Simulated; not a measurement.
# Al₂O₃: geometry relaxation (part 1 of 3)

- system: Al₂O₃ (P1, 40 atoms in the cell)
- method: DFT PBE, scalar-relativistic, plane waves, PAW, no spin polarisation

The structure derives from a Materials Project entry. It belongs to a series of runs on one base structure; here: the perfect supercell shaken and relaxed.

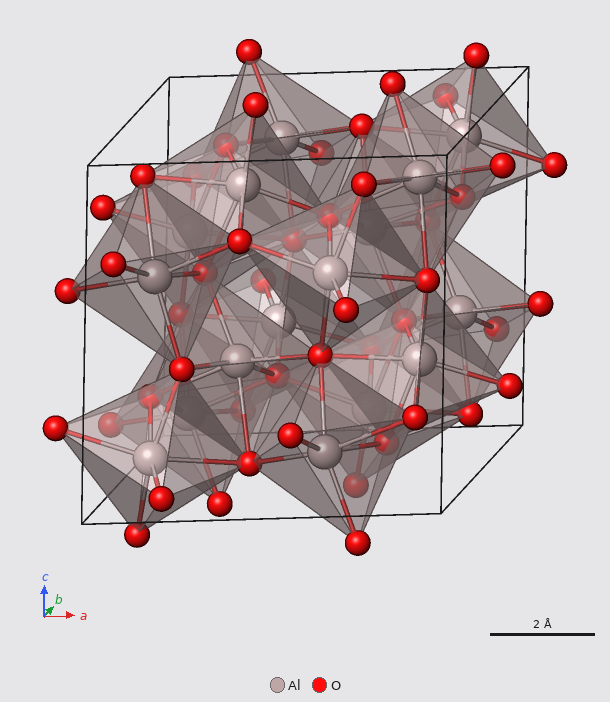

Figure 1. The starting structure (polyhedral view of the cell of the calculation, set on other vectors, seen slightly off an axis; polyhedra are completed across the faces of the cell).

**Input**
```yaml
crystal:
  lattice:
    - [-4.8085976127, -2.7762451261, 4.374911747]
    - [4.8085976127, -2.7762451261, 4.374911747]
    - [0.0, 5.5524902522, 4.374911747]
  atoms:
    - { symbol: Al, position: [0.1507774543, 0.1518039592, 0.1426604859] }
    - { symbol: Al, position: [0.6534221231, 0.6410523211, 0.1471003403] }
    - { symbol: Al, position: [0.6535894913, 0.1507544672, 0.6505158443] }
    - { symbol: Al, position: [0.1509135386, 0.6466079114, 0.6451832312] }
    - { symbol: Al, position: [0.3519713913, 0.3516613603, 0.3583553179] }
    - { symbol: Al, position: [0.8520900386, 0.8578498914, 0.3578863932] }
    - { symbol: Al, position: [0.8531205099, 0.3576842076, 0.8524954575] }
    - { symbol: Al, position: [0.3489733751, 0.8561709941, 0.8398185727] }
    - { symbol: Al, position: [0.6424398384, 0.6459069061, 0.6526706115] }
    - { symbol: Al, position: [0.1450943371, 0.1404285801, 0.6520784893] }
    - { symbol: Al, position: [0.1415754122, 0.6588204536, 0.1509634704] }
    - { symbol: Al, position: [0.6454180869, 0.1470149749, 0.1475415359] }
    - { symbol: Al, position: [0.8564983294, 0.8528436952, 0.8440524747] }
    - { symbol: Al, position: [0.3482882103, 0.3501505542, 0.8568945865] }
    - { symbol: Al, position: [0.3538328554, 0.8532932706, 0.3517517988] }
    - { symbol: Al, position: [0.8567233315, 0.3525427853, 0.3486919126] }
    - { symbol: O, position: [0.4037325804, 0.6028793495, 0.7572947773] }
    - { symbol: O, position: [0.9124560669, 0.0955691372, 0.7577340205] }
    - { symbol: O, position: [0.8941187325, 0.5967571407, 0.2445180254] }
    - { symbol: O, position: [0.4001027086, 0.0987576066, 0.2515000026] }
    - { symbol: O, position: [0.4076253617, 0.2324747488, 0.5928755519] }
    - { symbol: O, position: [0.9030925134, 0.7547900326, 0.5899372308] }
    - { symbol: O, position: [0.9045237367, 0.2505800237, 0.0903849126] }
    - { symbol: O, position: [0.4092022373, 0.7443591615, 0.106740512] }
    - { symbol: O, position: [0.6080892635, 0.7524058053, 0.3979028567] }
    - { symbol: O, position: [0.0939180245, 0.2469213685, 0.4061712576] }
    - { symbol: O, position: [0.0924943062, 0.7547133375, 0.8995341645] }
    - { symbol: O, position: [0.601431368, 0.2561605397, 0.898937827] }
    - { symbol: O, position: [0.7469584188, 0.3961508779, 0.5955619456] }
    - { symbol: O, position: [0.2458199716, 0.9065891256, 0.5937006063] }
    - { symbol: O, position: [0.2621525121, 0.4001282752, 0.0888041897] }
    - { symbol: O, position: [0.7519963676, 0.9070145074, 0.0972532635] }
    - { symbol: O, position: [0.2554380621, 0.6023341089, 0.4132306562] }
    - { symbol: O, position: [0.7470688134, 0.092801193, 0.4017917715] }
    - { symbol: O, position: [0.7455294157, 0.5997326943, 0.9038173353] }
    - { symbol: O, position: [0.2528248923, 0.0998378643, 0.9016583157] }
    - { symbol: O, position: [0.6008236061, 0.4080764883, 0.244022962] }
    - { symbol: O, position: [0.0980284867, 0.9028809366, 0.2517652835] }
    - { symbol: O, position: [0.0981033691, 0.4013381756, 0.749782375] }
    - { symbol: O, position: [0.5998389362, 0.8985845229, 0.7510098971] }
basis:
  ecutwfc: 420
  xc_grid: 2
kpoints:
  mp_grid: { grid: [2, 2, 2], shift: [0.5, 0.5, 0.5] }
hamiltonian:
  xc: pbe
scf:
  occupations: { method: gaussian, width: 0.02 }
output:
  forces: true
  stress: false
  eigenvalues: true
relax:
  adjacent_minimum: "off"
  f_tol: 0.03
  max_steps: 25
```

Launched with:
```bash
dft run input.yaml --threads 8 --pin off --max-ram 16384MiB --backend cpu --events-out ev --progress --plain --runs-dir out
```

**Output**
```
Engine: dft, aarch64-unknown-linux-gnu
Pseudopotentials: kind: paw
Pseudopotential: Al, paw, valence charge 3, recommended cutoff 420 eV (normal), Al.paw
Pseudopotential: O, paw, valence charge 6, recommended cutoff 420 eV (normal), O.paw
Functional definition: PBE
  parameter kappa = 0.804
  parameter beta = 0.06672455060314922
  exchange = pbe_x(kappa = kappa, mu = beta*pi^2/3)
  correlation = pbe_c(beta = beta)
Crystal: 40 atoms, lattice volume = 350.426 Å³
Basis set: ecut = 420 eV, 6831 PW (Γ), exchange–correlation on 96×96×96 points (8 copies of the dense FFT grid, shifted against one another)
Bands: 136, of which v1, the nominal top of the filled ones, is band 96 counted from 1 (95 counted from 0)
Symmetry: 1 space group operations
Space group: P1 (ITA 1), of the structure as read, at distance tolerance 7.1e-5 Å
k-points: 4 of 8 (time reversal used)
Non-local potential: Al, projectors of the file, l = 0: 2, l = 1: 2, l = 2: 1
Non-local potential: O, projectors of the file, l = 0: 2, l = 1: 2, l = 2: 1
PAW form: soft (Blöchl's): semilocal exchange-correlation on the pseudo side does not see the compensation charge
PAW one-centre angular grid: Al, 110 points (default); XC on 64 Gauss nodes
PAW one-centre angular grid: O, 110 points (default); XC on 64 Gauss nodes
Initial density: superposition of atomic densities (neutral atoms: chi_scale 0, normalization atom), corrected by the library's trained network
Initial wavefunctions: pseudopotential atomic-orbital guess
Functional: x = pbe(κ = 0.804, μ = 0.2195149727645171), c = pbe(β = 0.06672455060314922)
SCF iter   1: F=—  HF=-22277.095193 eV  |F-HF|=—  |Δ(HF+E_count)|=         —  Δρ=1.71e-3  dr2=5.52e-3  ethr=1.77e-3  ⟨swp⟩=7.0  Hψ=2604  notcnv=0  defer=52
preconditioner: auto → Resta (q_TF=auto, 2.468 Å⁻¹)  ε∞=3.6  [insulator: Δε(μ)=6.636 eV  Ē_g=17.153 eV  σ=0.020 eV  W_gap=1.00  n_scr=86 (ndim 8)  ℏωp=27.5 eV  f_vac=0.000  D(μ)=0.00/eV (n_scr^D=0)  ε∞_Penn≈3.6]
SCF iter   2: F=—  HF=-22277.100504 eV  |F-HF|=—  |Δ(HF+E_count)|=   5.31e-3  Δρ=9.04e-4  dr2=1.36e-3  ethr=2.88e-6  ⟨swp⟩=2.0  Hψ=1032  notcnv=0  defer=140
SCF iter   3: F=—  HF=-22277.102971 eV  |F-HF|=—  |Δ(HF+E_count)|=   2.47e-3  Δρ=2.71e-4  dr2=1.88e-4  ethr=7.07e-7  ⟨swp⟩=2.0  Hψ=706  notcnv=0  defer=140
iter 4 did not close the SCF: its close was put off for the readings that it lacked (scf_convergence_deferred on its scf_iter line)
SCF iter   4: F=-22277.103051 eV  HF=-22277.103049 eV  |F-HF|=1.90e-6  |Δ(HF+E_count)|=   7.82e-5  Δρ=7.83e-5  dr2=1.36e-5  ethr=9.79e-8  ⟨swp⟩=2.0  Hψ=713  notcnv=0  defer=140
iter 5 did not close the SCF: its close was put off for the readings that it lacked (scf_convergence_deferred on its scf_iter line)
SCF iter   5: F=-22277.103054 eV  HF=-22277.103054 eV  |F-HF|=7.57e-7  |Δ(HF+E_count)|=   4.98e-6  Δρ=2.40e-5  dr2=1.28e-6  ethr=7.06e-9  ⟨swp⟩=2.0  Hψ=700  notcnv=0  defer=140
SCF iter   6: F=-22277.103055 eV  HF=-22277.103055 eV  |F-HF|=5.18e-8  |Δ(HF+E_count)|=   1.03e-6  Δρ=7.29e-6  dr2=1.25e-7  ethr=6.68e-10  ⟨swp⟩=13.8  Hψ=3151  notcnv=0
SCF 1 converged in 6 iterations: F = -22277.103055 eV  dr2 = 1.25e-7
  greatest PAW one-centre occupation: 0.860 electrons in one spin orbital (limit 2), on the O atom at site 29 (counted from 0), in its partial waves of l = 0
relax step   1: F+E_penalty+E_count = -22277.10305467 eV  Δ(F+E_penalty+E_count) = +0.000e0 eV  max|allowed force component| = 1.897e0 eV/Å  Δτ_max = 0.0000 Å  (6 SCF iters, dr2 threshold 2.25e-5 eV, accepted)
Initial density: handed on by an earlier stage of this run
Initial wavefunctions: those handed on with the density
iter 1 solved again at ethr=8.72e-5 eV; its pass at ethr=3.10e-3 eV (dr2=1.67e-1 eV) is discarded
SCF iter   1: F=—  HF=-22278.016863 eV  |F-HF|=—  |Δ(HF+E_count)|=         —  Δρ=6.40e-3  dr2=1.70e-1  ethr=8.72e-5  ⟨swp⟩=2.0  Hψ=1632  notcnv=0  defer=140
preconditioner: auto → Resta (q_TF=auto, 2.468 Å⁻¹)  ε∞=3.5  [insulator: Δε(μ)=6.829 eV  Ē_g=17.226 eV  σ=0.020 eV  W_gap=1.00  n_scr=86 (ndim 8)  ℏωp=27.5 eV  f_vac=0.000  D(μ)=0.00/eV (n_scr^D=0)  ε∞_Penn≈3.5]
SCF iter   2: F=—  HF=-22277.970323 eV  |F-HF|=—  |Δ(HF+E_count)|=   4.65e-2  Δρ=3.13e-3  dr2=4.11e-2  ethr=8.72e-5  ⟨swp⟩=4.0  Hψ=726  notcnv=0  defer=140
SCF iter   3: F=—  HF=-22277.957692 eV  |F-HF|=—  |Δ(HF+E_count)|=   1.26e-2  Δρ=1.11e-3  dr2=3.31e-3  ethr=2.14e-5  ⟨swp⟩=2.0  Hψ=852  notcnv=0  defer=140
SCF iter   4: F=—  HF=-22277.956941 eV  |F-HF|=—  |Δ(HF+E_count)|=   7.51e-4  Δρ=2.96e-4  dr2=2.41e-4  ethr=1.73e-6  ⟨swp⟩=2.0  Hψ=726  notcnv=0  defer=140
SCF iter   5: F=-22277.956923 eV  HF=-22277.956926 eV  |F-HF|=2.17e-6  |Δ(HF+E_count)|=   1.55e-5  Δρ=6.11e-5  dr2=1.06e-5  ethr=5.21e-8  ⟨swp⟩=15.2  Hψ=3222  notcnv=0
SCF 2 converged in 5 iterations: F = -22277.956923 eV  dr2 = 1.06e-5
  greatest PAW one-centre occupation: 0.859 electrons in one spin orbital (limit 2), on the O atom at site 17 (counted from 0), in its partial waves of l = 0
relax step   2: F+E_penalty+E_count = -22277.95692339 eV  Δ(F+E_penalty+E_count) = -8.539e-1 eV  max|allowed force component| = 1.300e0 eV/Å  Δτ_max = 0.0985 Å  (5 SCF iters, dr2 threshold 1.00e-4 eV, accepted)
SCF iter   1: F=—  HF=-22278.508805 eV  |F-HF|=—  |Δ(HF+E_count)|=         —  Δρ=7.16e-3  dr2=1.95e-1  ethr=9.38e-4  ⟨swp⟩=4.0  Hψ=1264  notcnv=0  defer=140
preconditioner: auto → Resta (q_TF=auto, 2.468 Å⁻¹)  ε∞=3.5  [insulator: Δε(μ)=6.943 eV  Ē_g=17.234 eV  σ=0.020 eV  W_gap=1.00  n_scr=86 (ndim 8)  ℏωp=27.5 eV  f_vac=0.000  D(μ)=0.00/eV (n_scr^D=0)  ε∞_Penn≈3.5]
SCF iter   2: F=—  HF=-22278.449662 eV  |F-HF|=—  |Δ(HF+E_count)|=   5.91e-2  Δρ=3.49e-3  dr2=4.66e-2  ethr=1.02e-4  ⟨swp⟩=3.0  Hψ=931  notcnv=0  defer=140
SCF iter   3: F=—  HF=-22278.434748 eV  |F-HF|=—  |Δ(HF+E_count)|=   1.49e-2  Δρ=1.30e-3  dr2=4.11e-3  ethr=2.43e-5  ⟨swp⟩=3.0  Hψ=728  notcnv=0  defer=140
SCF iter   4: F=—  HF=-22278.433810 eV  |F-HF|=—  |Δ(HF+E_count)|=   9.37e-4  Δρ=3.35e-4  dr2=2.62e-4  ethr=2.14e-6  ⟨swp⟩=2.0  Hψ=729  notcnv=0  defer=140
SCF iter   5: F=-22278.433807 eV  HF=-22278.433812 eV  |F-HF|=4.69e-6  |Δ(HF+E_count)|=   1.38e-6  Δρ=6.56e-5  dr2=1.32e-5  ethr=5.21e-8  ⟨swp⟩=14.2  Hψ=3472  notcnv=0
SCF 3 converged in 5 iterations: F = -22278.433807 eV  dr2 = 1.32e-5
  greatest PAW one-centre occupation: 0.858 electrons in one spin orbital (limit 2), on the O atom at site 28 (counted from 0), in its partial waves of l = 0
relax step   3: F+E_penalty+E_count = -22278.43380711 eV  Δ(F+E_penalty+E_count) = -4.769e-1 eV  max|allowed force component| = 1.633e-2 eV/Å  Δτ_max = 0.0674 Å  (5 SCF iters, dr2 threshold 1.00e-4 eV, accepted)
iter 1 solved again at ethr=6.72e-9 eV; its pass at ethr=3.10e-3 eV (dr2=1.29e-5 eV) is discarded
SCF iter   1: F=—  HF=-22278.434425 eV  |F-HF|=—  |Δ(HF+E_count)|=         —  Δρ=6.49e-5  dr2=1.29e-5  ethr=6.72e-9  ⟨swp⟩=1.0  Hψ=1288  notcnv=0
preconditioner: auto → Resta (q_TF=auto, 2.468 Å⁻¹)  ε∞=3.5  [insulator: Δε(μ)=6.949 eV  Ē_g=17.229 eV  σ=0.020 eV  W_gap=1.00  n_scr=86 (ndim 8)  ℏωp=27.5 eV  f_vac=0.000  D(μ)=0.00/eV (n_scr^D=0)  ε∞_Penn≈3.5]
SCF iter   2: F=—  HF=-22278.433811 eV  |F-HF|=—  |Δ(HF+E_count)|=   6.14e-4  Δρ=2.82e-5  dr2=3.18e-6  ethr=6.71e-9  ⟨swp⟩=2.0  Hψ=788  notcnv=0
SCF iter   3: F=—  HF=-22278.433812 eV  |F-HF|=—  |Δ(HF+E_count)|=   6.52e-7  Δρ=1.54e-5  dr2=9.87e-7  ethr=1.65e-9  ⟨swp⟩=2.2  Hψ=693  notcnv=0
SCF iter   4: F=-22278.433812 eV  HF=-22278.433812 eV  |F-HF|=2.45e-8  |Δ(HF+E_count)|=   3.13e-7  Δρ=4.32e-6  dr2=4.36e-8  ethr=5.21e-11  ⟨swp⟩=5.2  Hψ=2076  notcnv=0
SCF 4 converged in 4 iterations: F = -22278.433812 eV  dr2 = 4.36e-8
  greatest PAW one-centre occupation: 0.858 electrons in one spin orbital (limit 2), on the O atom at site 21 (counted from 0), in its partial waves of l = 0
relax step   4: F+E_penalty+E_count = -22278.43381216 eV  Δ(F+E_penalty+E_count) = -5.057e-6 eV  max|allowed force component| = 1.645e-2 eV/Å  Δτ_max = 0.0000 Å  (4 SCF iters, accepted)
```

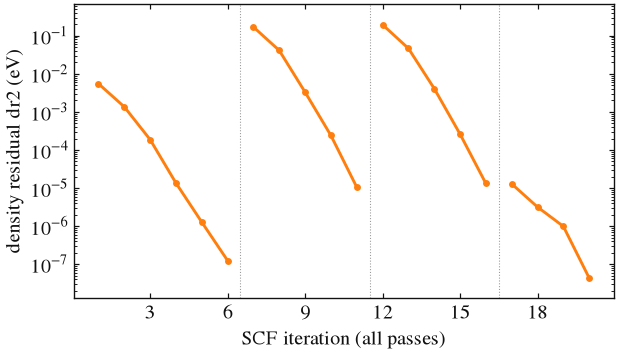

Figure 2. Convergence of the self-consistent field: density residual dr2 against the SCF iteration. The dotted lines part the SCF passes of the relaxation: geometry steps, rejected trials and re-solves on a re-selected basis. The passes take 6, 5, 5 and 4 iterations.

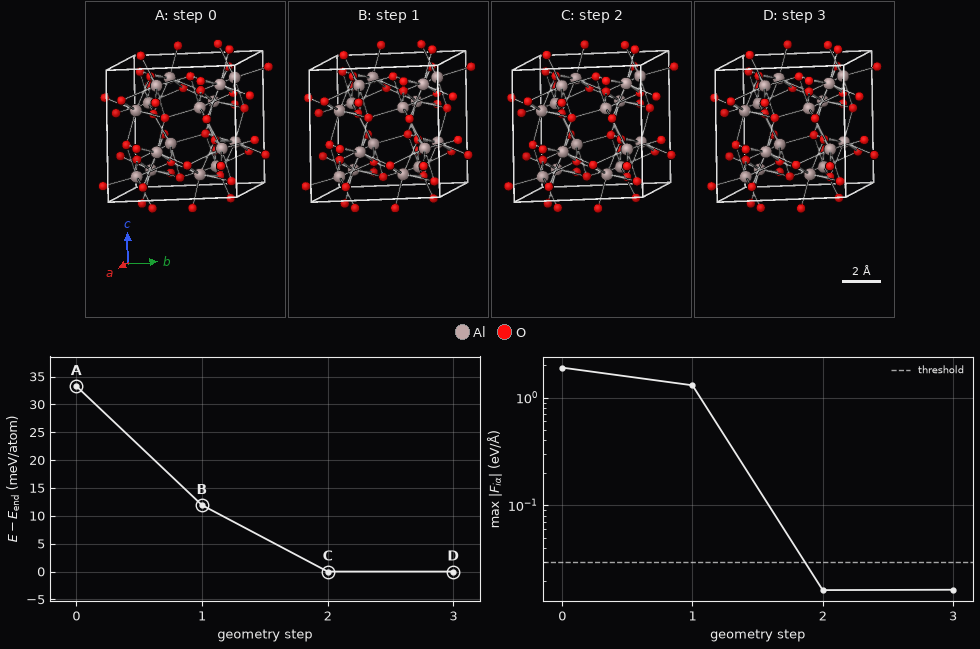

Figure 3. Frames of the relaxation (ball-and-stick view of the cell of the calculation, with bonded neighbours outside it, seen slightly off an axis) above the curves, on which the letters mark them (the first geometry is step 0 here and step 1 in the log).

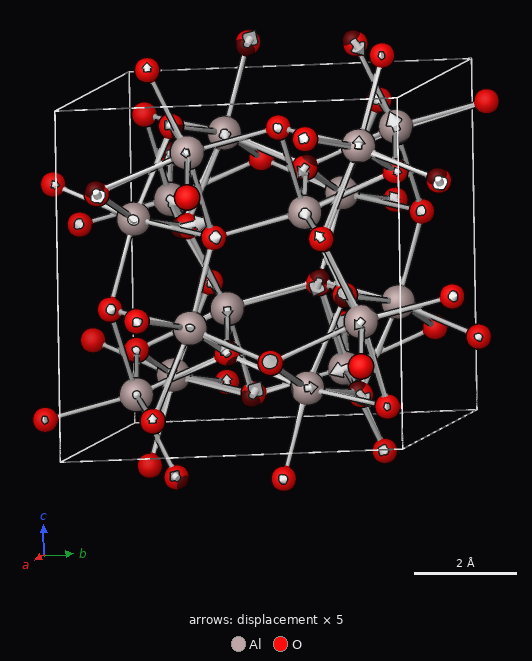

Figure 4. Start (faint) and end (solid) with the displacements as white arrows, magnified 5 times (ball-and-stick view of the cell of the calculation, with bonded neighbours outside it, seen slightly off an axis). The largest move is that of O21, 0.13 Å. By element the largest moves are O 0.13 Å, Al 0.09 Å. The lattice vectors keep their values. Distances before and after: Al8–O24 2.053 → 1.875 Å, Al11–O31 2.024 → 1.875 Å, Al14–O31 1.757 → 1.874 Å, Al2–O19 1.879 → 1.990 Å. Among the angles that change: Al5–O21–Al14 125.5° → 132.2°, O24–Al11–O31 84.9° → 90.7°, O22–Al9–O25 80.5° → 86.3°. The space group (tolerance 0.01 Å) goes from P1 (No. 1) to R-3c (No. 167). The energy falls by 33.3 meV per atom in 3 geometry steps. Largest force component: 1.9 eV/Å at the start, 0.016 eV/Å at the end. (Atoms are counted from 1 in the order of the input.)

Cost: the PBE relaxation behind this (40 atoms in its input) took 15 s of wall time on 8 threads of Arm Neoverse V2, with a peak memory of 1.1 GiB. The host was shared, so the time is rough. The program was a development build.
